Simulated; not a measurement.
# NaCaLaF6 (P3): does an extra hole trap on F

Aim: add one hole to a supercell of NaCaLaF6 (P3) and see whether it traps on one F atom or spreads out.

Program: an electronic-structure code. Level of theory: DFT PBE+U (U_eff = 7 eV on F 2p), scalar-relativistic, plane waves, PAW. These are calculated values, not measurements.

5 further runs of the same task are left out: 2 that didn't finish, 3 set aside as unsound or not needed. Runs told in other sessions of the task aren't counted.

## Step 1: The starting structure

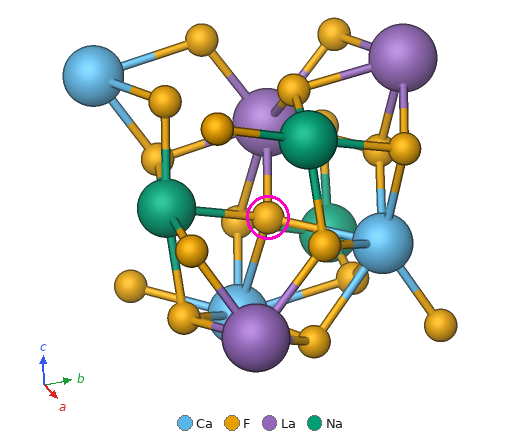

The starting structure, seen from a free direction (calcium blue, fluorine amber, lanthanum purple, sodium teal). Each atom of the cell is drawn once, at one copy chosen for all pictures, so bonds across the cell's faces may be missing. Ringed: F4.

The coordinates of this cell stand in the input of its own run.

The host was relaxed before at PBE+U (U_eff = 7 eV on F 2p): a = 6.174 Å, b = 6.174 Å, c = 3.849 Å, α = 90.00°, β = 90.00°, γ = 120.00° (conventional cell), 14.115 Å³/atom.

## Step 2: Band edges of the host over the zone

The input, input.yaml:

```yaml
crystal:
  lattice:
    - [6.1738090103, 0.0, 0.0]
    - [-3.0869045052, 5.346675441, 0.0]
    - [0.0, 0.0, 3.8485535242]
  atoms:
    - { symbol: Ca, position: [0.3333333333, 0.6666666667, 0.2584044149] }
    - { symbol: F, position: [0.6156440348, 0.9143823931, 0.7537189491] }
    - { symbol: F, position: [0.2987383584, 0.3843559652, 0.7537189491] }
    - { symbol: F, position: [0.0856176069, 0.7012616416, 0.7537189491] }
    - { symbol: F, position: [0.3929185898, 0.0770593482, 0.2401559682] }
    - { symbol: F, position: [0.6841407584, 0.6070814102, 0.2401559682] }
    - { symbol: F, position: [0.9229406518, 0.3158592416, 0.2401559682] }
    - { symbol: La, position: [0.6666666667, 0.3333333333, 0.7377454753] }
    - { symbol: Na, position: [0.0, 0.0, 0.0222243578] }
basis:
  ecutwfc: 420
  xc_grid: 2
kpoints:
  mp_grid: { grid: [6, 6, 6] }
  band_path: { path: [VBM, CBM], npoints: 2 }
hamiltonian:
  xc: pbe
  hubbard: { sites: [{ species: F, l: p, u_eff: 7.0 }] }
scf:
  occupations: { method: gaussian, width: 0.02 }
output:
  forces: true
  stress: true
  eigenvalues: true
```

Run with:

```bash
dft run input.yaml --threads 8 --pin off --max-ram 14336MiB --backend cpu --events-out ev --progress --plain --runs-dir out
```

Log, cut to the lines that bear on the results:

```text
Warning: RAYON_NUM_THREADS=8 ignored (pool sized by the plan → 8); use --threads N
Ca: projections on atomic orbitals take those of the free atom [Ne] 3s2 3p6 4s2, of charge +0.00 (hamiltonian.pseudopotentials.projection_atoms); the dataset's partial waves leave at most 2.9e-7 of an orbital's norm unspanned inside its sphere
F: projections on atomic orbitals take those of the free atom [He] 2s2 2p5, of charge +0.00 (hamiltonian.pseudopotentials.projection_atoms); the dataset's partial waves leave at most 1.6e-8 of an orbital's norm unspanned inside its sphere
[...]
Fermi energy:    4.742526 eV
[...]
--- Forces (eV/Å), atoms counted from 1 ---
  atom   1  Ca     0.00000000     0.00000000     0.00162149
  atom   2  F     -0.00061257    -0.00008238     0.00050955
  atom   3  F      0.00023494     0.00057169     0.00050955
  atom   4  F      0.00037763    -0.00048931     0.00050955
  atom   5  F      0.00078539    -0.00003921    -0.00088067
  atom   6  F     -0.00042665    -0.00066056    -0.00088067
  atom   7  F     -0.00035874     0.00069977    -0.00088067
  atom   8  La    -0.00000000    -0.00000000    -0.00112188
[...]
--- Stress (GPa, compression-positive) ---
       -0.003145      -0.000000      -0.000000
        0.000000      -0.003145      -0.000000
       -0.000000      -0.000000       0.003938
  P = ⅓ Tr σ = -0.0008 GPa (-0.008 kbar)
--- Band table (eV; the first three rows and the last of 44) ---
[...]
Occupation matrices written to <dir>
```

It took 23 s on 8 threads of Arm Neoverse V1, shared host; peak memory 0.84 GiB.

In short: volume 14.115 Å³/atom, pressure 0.00 GPa, gap on the mesh 7.65 eV.

The search over the zone gives a gap of 7.65 eV.

## Step 3: Dielectric tensors of the host, without U

Changes to input.yaml since step 2:

```diff
@@ -17,14 +17,12 @@
   ecutwfc: 420
-  xc_grid: 2
 kpoints:
-  mp_grid: { grid: [6, 6, 6] }
-  band_path: { path: [VBM, CBM], npoints: 2 }
+  mp_grid: { grid: [3, 3, 6] }
 hamiltonian:
   xc: pbe
-  hubbard: { sites: [{ species: F, l: p, u_eff: 7.0 }] }
 scf:
-  occupations: { method: gaussian, width: 0.02 }
-output:
-  forces: true
-  stress: true
-  eigenvalues: true
+  occupations: { method: fixed }
+output: {}
+phonons:
+  method: dfpt
+  dielectric: true
+  rigid_motions: translations
```

Run with:

```bash
dft run input.yaml --threads 8 --pin off --max-ram 14336MiB --backend cpu --events-out ev --progress --plain --runs-dir out
```

Log, cut to the lines that bear on the results:

```text
Warning: RAYON_NUM_THREADS=8 ignored (pool sized by the plan → 8); use --threads N
[...]
Pseudopotentials: kind: paw
Pseudopotential: Ca, paw, valence charge 10, recommended cutoff 420 eV (normal), Ca.paw
Pseudopotential: F, paw, valence charge 7, recommended cutoff 420 eV (normal), F.paw
Pseudopotential: La, paw, valence charge 11, recommended cutoff 420 eV (normal), La.paw
Pseudopotential: Na, paw, valence charge 9, recommended cutoff 420 eV (normal), Na.paw
[...]
        167.51      2             5.1990
        170.46      1             0.0243
        183.71      2             1.4657
        200.26      2             2.9435
        205.97      2            13.3429
        222.16      2            12.5886
        240.30      2             0.7069
        240.55      1             0.0004
        259.82      1             0.4755
        272.43      2             0.1645
        298.06      1             0.0486
        302.86      2             0.4136
        374.06      1             0.4747
        401.36      1            18.4296
```

Wall time 56 s (8 threads of Arm Neoverse V1, shared host); peak memory 1.2 GiB.

ε∞ = 2.43 and ε0 = 13.01 (means of the diagonals); ε0 goes into the corrections for charged cells.

## Step 4: The perfect crystal in the supercell of 27 atoms

The input, input.yaml:

```yaml
crystal:
  lattice:
    - [3.0869045052, -5.346675441, -3.8485535242]
    - [-6.1738090103, 0.0, -3.8485535242]
    - [3.0869045052, 5.346675441, -3.8485535242]
  atoms:
    - { symbol: Ca, position: [0.2471985284, 0.5805318617, 0.913865195] }
    - { symbol: Ca, position: [0.913865195, 0.2471985284, 0.5805318617] }
    - { symbol: Ca, position: [0.5805318617, 0.913865195, 0.2471985284] }
    - { symbol: F, position: [0.0110534331, 0.3097917915, 0.9254358263] }
    - { symbol: F, position: [0.6777200998, 0.9764584582, 0.5921024929] }
    - { symbol: F, position: [0.3443867665, 0.6431251248, 0.2587691596] }
    - { symbol: F, position: [0.2587691596, 0.3443867665, 0.6431251248] }
    - { symbol: F, position: [0.9254358263, 0.0110534331, 0.3097917915] }
    - { symbol: F, position: [0.5921024929, 0.6777200998, 0.9764584582] }
    - { symbol: F, position: [0.9764584582, 0.5921024929, 0.6777200998] }
    - { symbol: F, position: [0.6431251248, 0.2587691596, 0.3443867665] }
    - { symbol: F, position: [0.3097917915, 0.9254358263, 0.0110534331] }
    - { symbol: F, position: [0.6662146417, 0.3503554001, 0.7432739899] }
    - { symbol: F, position: [0.3328813084, 0.0170220668, 0.4099406566] }
    - { symbol: F, position: [0.9995479751, 0.6836887335, 0.0766073232] }
    - { symbol: F, position: [0.4099406566, 0.3328813084, 0.0170220668] }
    - { symbol: F, position: [0.0766073232, 0.9995479751, 0.6836887335] }
    - { symbol: F, position: [0.7432739899, 0.6662146417, 0.3503554001] }
    - { symbol: F, position: [0.6836887335, 0.0766073232, 0.9995479751] }
    - { symbol: F, position: [0.3503554001, 0.7432739899, 0.6662146417] }
    - { symbol: F, position: [0.0170220668, 0.4099406566, 0.3328813084] }
    - { symbol: La, position: [0.4207515082, 0.0874181749, 0.7540848416] }
    - { symbol: La, position: [0.0874181749, 0.7540848416, 0.4207515082] }
    - { symbol: La, position: [0.7540848416, 0.4207515082, 0.0874181749] }
    - { symbol: Na, position: [0.9925918807, 0.9925918807, 0.9925918807] }
    - { symbol: Na, position: [0.6592585474, 0.6592585474, 0.6592585474] }
    - { symbol: Na, position: [0.3259252141, 0.3259252141, 0.3259252141] }
basis:
  ecutwfc: 420
  xc_grid: 2
kpoints:
  mp_grid: { grid: [2, 2, 2], shift: [0.0, 0.0, 0.0] }
hamiltonian:
  xc: pbe
  hubbard: { sites: [{ species: F, l: p, u_eff: 7.0 }] }
scf:
  occupations: { method: gaussian, width: 0.02 }
output:
  forces: true
  stress: true
  eigenvalues: true
  write_density: true
  write_potential: true
  elf: true
  volumetric_format: npy
```

Run with:

```bash
dft run input.yaml --threads 8 --pin off --max-ram 14336MiB --backend cpu --events-out ev --progress --plain --runs-dir out
```

Log, cut to the lines that bear on the results:

```text
Warning: RAYON_NUM_THREADS=8 ignored (pool sized by the plan → 8); use --threads N
Ca: projections on atomic orbitals take those of the free atom [Ne] 3s2 3p6 4s2, of charge +0.00 (hamiltonian.pseudopotentials.projection_atoms); the dataset's partial waves leave at most 2.9e-7 of an orbital's norm unspanned inside its sphere
[...]
  atom   5  F     -0.00061777    -0.00012537     0.00059610
  atom   6  F     -0.00061777    -0.00012537     0.00059610
  atom   7  F      0.00020031     0.00059769     0.00059610
  atom   8  F      0.00020031     0.00059769     0.00059610
[...]
--- Stress (GPa, compression-positive) ---
       -0.003982       0.000000      -0.000000
       -0.000000      -0.003982      -0.000000
       -0.000000      -0.000000       0.006370
  P = ⅓ Tr σ = -0.0005 GPa (-0.005 kbar)
--- Band table (eV) ---
[...]
Occupation matrices written to <dir>
```

Wall time 4.8 s (8 threads of Arm Neoverse V1, shared host); peak memory 1.3 GiB.

This gives: volume 14.115 Å³/atom, pressure 0.00 GPa, mesh gap 7.65 eV.

## Step 5: Started on one atom, shell distorted

The input, input.yaml:

```yaml
crystal:
  lattice:
    - [3.0869045052, -5.346675441, -3.8485535242]
    - [-6.1738090103, 0.0, -3.8485535242]
    - [3.0869045052, 5.346675441, -3.8485535242]
  atoms:
    - { symbol: Ca, position: [0.2568572953, 0.5945806488, 0.9144285599] }
    - { symbol: Ca, position: [0.9054689842, 0.2424003334, 0.5664915874] }
    - { symbol: Ca, position: [0.5805318617, 0.913865195, 0.2471985284] }
    - { symbol: F, position: [0.0105960998, 0.3107246937, 0.9248212513], spin: 1.0 }
    - { symbol: F, position: [0.6777200998, 0.9764584582, 0.5921024929] }
    - { symbol: F, position: [0.3443867665, 0.6431251248, 0.2587691596] }
    - { symbol: F, position: [0.2677408095, 0.3467608442, 0.6320240872] }
    - { symbol: F, position: [0.9254358263, 0.0110534331, 0.3097917915] }
    - { symbol: F, position: [0.5921024929, 0.6777200998, 0.9764584582] }
    - { symbol: F, position: [0.975935739, 0.6046921503, 0.6664846144] }
    - { symbol: F, position: [0.6431251248, 0.2587691596, 0.3443867665] }
    - { symbol: F, position: [0.3097917915, 0.9254358263, 0.0110534331] }
    - { symbol: F, position: [0.6514294014, 0.3564406154, 0.7356918349] }
    - { symbol: F, position: [0.3328813084, 0.0170220668, 0.4099406566] }
    - { symbol: F, position: [0.997798486, 0.7006859284, 0.0827330771] }
    - { symbol: F, position: [0.4108037198, 0.3340605324, 0.0169078365] }
    - { symbol: F, position: [0.0815717556, 0.986262314, 0.6750835859] }
    - { symbol: F, position: [0.7432739899, 0.6662146417, 0.3503554001] }
    - { symbol: F, position: [0.6830423438, 0.0794154303, 0.9971737973] }
    - { symbol: F, position: [0.3503554001, 0.7432739899, 0.6662146417] }
    - { symbol: F, position: [0.0187411601, 0.4095067745, 0.3337252496] }
    - { symbol: La, position: [0.4207515082, 0.0874181749, 0.7540848416] }
    - { symbol: La, position: [0.0874181749, 0.7540848416, 0.4207515082] }
    - { symbol: La, position: [0.7437626577, 0.4283780482, 0.0956994361] }
    - { symbol: Na, position: [0.9907613801, 0.9772537333, 0.995399225] }
    - { symbol: Na, position: [0.6592585474, 0.6592585474, 0.6592585474] }
    - { symbol: Na, position: [0.3259252141, 0.3259252141, 0.3259252141] }
  host:
    lattice:
      - [6.1738090103, 0.0, 0.0]
      - [-3.0869045052, 5.346675441, 0.0]
      - [0.0, 0.0, 3.8485535242]
    atoms:
      - { symbol: Ca, position: [0.3333333333, 0.6666666667, 0.2584044149] }
      - { symbol: F, position: [0.6156440348, 0.9143823931, 0.7537189491] }
      - { symbol: F, position: [0.2987383584, 0.3843559652, 0.7537189491] }
      - { symbol: F, position: [0.0856176069, 0.7012616416, 0.7537189491] }
      - { symbol: F, position: [0.3929185898, 0.0770593482, 0.2401559682] }
      - { symbol: F, position: [0.6841407584, 0.6070814102, 0.2401559682] }
      - { symbol: F, position: [0.9229406518, 0.3158592416, 0.2401559682] }
      - { symbol: La, position: [0.6666666667, 0.3333333333, 0.7377454753] }
      - { symbol: Na, position: [0.0, 0.0, 0.0222243578] }
total_charge: 1
basis:
  ecutwfc: 420
  xc_grid: 2
kpoints:
  mp_grid: { grid: [2, 2, 2], shift: [0.0, 0.0, 0.0] }
hamiltonian:
  xc: pbe
  hubbard: { sites: [{ species: F, l: p, u_eff: 7.0 }] }
scf:
  occupations: { method: gaussian, width: 0.02 }
  lower_state_search: "off"
output:
  forces: true
  stress: false
  eigenvalues: true
  populations: true
  charged_corrections:
    defect_position: [0.01105343, 0.30979179, 0.92543583]
    epsilon: [[9.8774, 0.0, 0.0], [0.0, 9.8774, 0.0], [0.0, 0.0, 19.2756]]
  write_density: true
  write_potential: true
  elf: true
  volumetric_format: npy
magnetization:
  spin_polarized: true
relax:
  adjacent_minimum: "off"
  f_tol: 0.03
  max_steps: 40
```

Run with:

```bash
dft run input.yaml --threads 8 --pin off --max-ram 14336MiB --backend cpu --events-out ev --progress --plain --runs-dir out
```

Log, cut to the lines that bear on the results:

```text
Warning: RAYON_NUM_THREADS=8 ignored (pool sized by the plan → 8); use --threads N
Ca: projections on atomic orbitals take those of the free atom [Ne] 3s2 3p6 4s2, of charge +0.00 (hamiltonian.pseudopotentials.projection_atoms); the dataset's partial waves leave at most 2.9e-7 of an orbital's norm unspanned inside its sphere
[...]
spin=Collinear: Resta preconditioning applied to the charge; magnetization (m = ρ↑ − ρ↓) channel mixes plain (no charge-response kernel on spin).
[...]
spin-set hold released at iteration 7 (site moments contracting): the magnetisation degrees of freedom join the quasi-Newton model from the next iteration; the mixer history was flushed
[...]
SCF iter  36: F=—  HF=-43246.773070 eV  |F-HF|=—  |Δ(HF+E_count)|=   1.44e-5  Δρ=3.48e-4 (↑1.16e-5 ↓3.48e-4)  dr2=5.78e-4  dr2_m=1.08e-4  M=1.000 μB ∫|m|=1.065 μB  β_m=0.38  ethr=2.39e-9  ⟨swp⟩=3.0  Hψ=3432  notcnv=0
```

(Continued in part 2 of 4.)
